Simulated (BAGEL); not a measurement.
# HF/3-21G (density fitting with qzvpp-jkfit) run of CH3F (fluoromethane)

What is the energy change on altering one bond length of CH3F (fluoromethane) at HF/3-21G (density fitting with qzvpp-jkfit)? 

The calculation is run with BAGEL 1.2.2.

7 further runs of the same task are left out: 5 that didn't finish, 2 set aside as unsound or not needed. Runs told in other sessions of the task aren't counted.

**The experiment to reproduce.**

NIST CCCBDB quotes, for the gas: dipole moment 1.85 D.

The runs below are set against these values where they give the same quantity.

**1. The structure to begin with**

CH3F has 5 atoms, charge 0, and is taken as a singlet. SMILES: `CF`. The shape is that of a PBE0-D4/def2-TZVP optimisation.

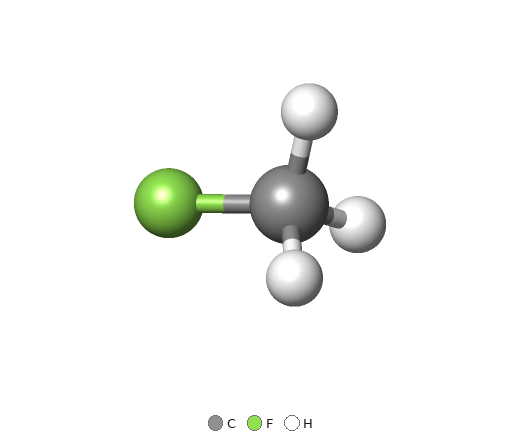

The structure, seen from a chosen angle (carbon grey, fluorine green, hydrogen white).

**2. A single-point energy at HF/3-21G (density fitting with qzvpp-jkfit)**

Contents of input.json:

```json
{ "bagel": [

{
  "title": "molecule",
  "basis": "3-21g",
  "df_basis": "qzvpp-jkfit",
  "angstrom": true,
  "geometry": [
    { "atom": "C", "xyz": [      -0.050700,       0.032900,       0.007800 ] },
    { "atom": "F", "xyz": [       1.094100,      -0.710500,      -0.168600 ] },
    { "atom": "H", "xyz": [      -0.918700,      -0.626900,      -0.058000 ] },
    { "atom": "H", "xyz": [      -0.104800,       0.796000,      -0.772000 ] },
    { "atom": "H", "xyz": [      -0.019800,       0.508500,       0.990700 ] }
  ]
},

{
  "title": "hf"
},

{
  "title": "print",
  "file": "orbitals.molden",
  "orbitals": true
}

]}
```

Started as:

```console
BAGEL_NUM_THREADS=1 BAGEL input.json > input.out
```

The program printed:

```text
* using 1 threads per process

  ===============================================================
  ===============================================================

  *** Geometry ***

  { "atom" : "C", "xyz" : [     -0.095809,      0.062172,      0.014740 ] },
  { "atom" : "F", "xyz" : [      2.067549,     -1.342650,     -0.318608 ] },
  { "atom" : "H", "xyz" : [     -1.736091,     -1.184669,     -0.109604 ] },
  { "atom" : "H", "xyz" : [     -0.198043,      1.504222,     -1.458869 ] },
  { "atom" : "H", "xyz" : [     -0.037417,      0.960926,      1.872152 ] },

  Number of auxiliary basis functions:      206

  Since a DF basis is specified, we compute 2- and 3-index integrals:
    o Being stored without compression. Storage requirement is 0.001 GB

  Number of basis functions:       24
  Number of electrons      :       18

    * METHOD: MOLECULE                             0.03

  *** RHF ***

  === Nuclear Repulsion ===
    37.4512500556

      * DIIS with orbital gradients will be used.

  === RHF iteration (3-21g) ===
      0       -138.22478142          0.03517527           0.00
      1       -138.26848860          0.01799670           0.00
      2       -138.28048042          0.00236539           0.00
      3       -138.28082357          0.00042712           0.00
      4       -138.28083849          0.00014494           0.00
      5       -138.28084053          0.00002113           0.00
      6       -138.28084058          0.00000328           0.00
      7       -138.28084058          0.00000024           0.00
      8       -138.28084058          0.00000004           0.00
      9       -138.28084058          0.00000001           0.00
    * SCF iteration converged.

    * Permanent dipole moment:
           (    0.729508,    -0.473693,    -0.112412) a.u.

    * METHOD: HF                                   0.05

    * METHOD: PRINT                                0.00

  ===============================================================
```

It took 0.24 s on 1 thread of Arm Neoverse V2, shared host.

**3. The distorted shape at the same level**

Contents of input.json:

```json
{ "bagel" : [

{
  "title" : "molecule",
  "basis" : "3-21g",
  "df_basis" : "qzvpp-jkfit",
  "angstrom" : true,
  "geometry" : [
    { "atom" : "C", "xyz" : [   -0.034471,   -0.196017,    0.241726 ] },
    { "atom" : "F", "xyz" : [    1.110329,   -0.939417,    0.065326 ] },
    { "atom" : "H", "xyz" : [   -0.902471,   -0.855817,    0.175926 ] },
    { "atom" : "H", "xyz" : [   -0.104800,    0.796000,   -0.772000 ] },
    { "atom" : "H", "xyz" : [   -0.003571,    0.279583,    1.224626 ] }
  ]
},
{
  "title" : "hf"
},
{
  "title" : "print",
  "file" : "orbitals.molden",
  "orbitals" : true
}

]}
```

Started as:

```console
BAGEL_NUM_THREADS=1 BAGEL input.json > input.out
```

The program printed:

```text
* using 1 threads per process

  ===============================================================
  ===============================================================

  *** Geometry ***

  { "atom" : "C", "xyz" : [     -0.065141,     -0.370418,      0.456796 ] },
  { "atom" : "F", "xyz" : [      2.098218,     -1.775241,      0.123448 ] },
  { "atom" : "H", "xyz" : [     -1.705423,     -1.617260,      0.332452 ] },
  { "atom" : "H", "xyz" : [     -0.198043,      1.504222,     -1.458869 ] },
  { "atom" : "H", "xyz" : [     -0.006748,      0.528335,      2.314208 ] },

  Number of auxiliary basis functions:      206

  Since a DF basis is specified, we compute 2- and 3-index integrals:
    o Being stored without compression. Storage requirement is 0.001 GB

  Number of basis functions:       24
  Number of electrons      :       18

    * METHOD: MOLECULE                             0.03

  *** RHF ***

  === Nuclear Repulsion ===
    36.4314376550

      * DIIS with orbital gradients will be used.

  === RHF iteration (3-21g) ===
      0       -138.17918827          0.03580116           0.00
      1       -138.22412007          0.01927963           0.00
      2       -138.23795757          0.00257440           0.00
      3       -138.23842998          0.00051739           0.00
      4       -138.23845416          0.00017276           0.00
      5       -138.23845689          0.00002766           0.00
      6       -138.23845697          0.00000528           0.00
      7       -138.23845697          0.00000053           0.00
      8       -138.23845697          0.00000009           0.00
      9       -138.23845697          0.00000002           0.00
     10       -138.23845697          0.00000001           0.00
    * SCF iteration converged.

    * Permanent dipole moment:
           (    0.714999,    -0.365315,    -0.217319) a.u.

    * METHOD: HF                                   0.05

    * METHOD: PRINT                                0.00

  ===============================================================
```

It took 0.24 s on 1 thread of Arm Neoverse V2, shared host.

**4. Outcome**

At HF/3-21G (density fitting with qzvpp-jkfit):

| quantity | value |
| --- | --- |
| first shape: total energy | -138.28084 Eh |
| first shape: dipole moment | 2.23 D |
| first shape: HOMO energy | -13.94 eV |
| first shape: LUMO energy | 7.51 eV |
| first shape: HOMO–LUMO gap | 21.45 eV |
| distorted shape: total energy | -138.23846 Eh |
| distorted shape: dipole moment | 2.11 D |
| distorted shape: HOMO energy | -12.69 eV |
| distorted shape: LUMO energy | 5.74 eV |
| distorted shape: HOMO–LUMO gap | 18.44 eV |
| energy change with the C1–H4 bond stretched from 1.092 to 1.420 Å | 1.153 eV |

**Reading.** With the C1–H4 bond stretched from 1.092 to 1.420 Å the energy rises by 1.15 eV (111 kJ/mol). The first shape isn't relaxed at this level, so the change isn't measured from a minimum. Experiment gives 1.85 D for the dipole moment (NIST CCCBDB), so the computed value is 0.38 D (20 %) too high.
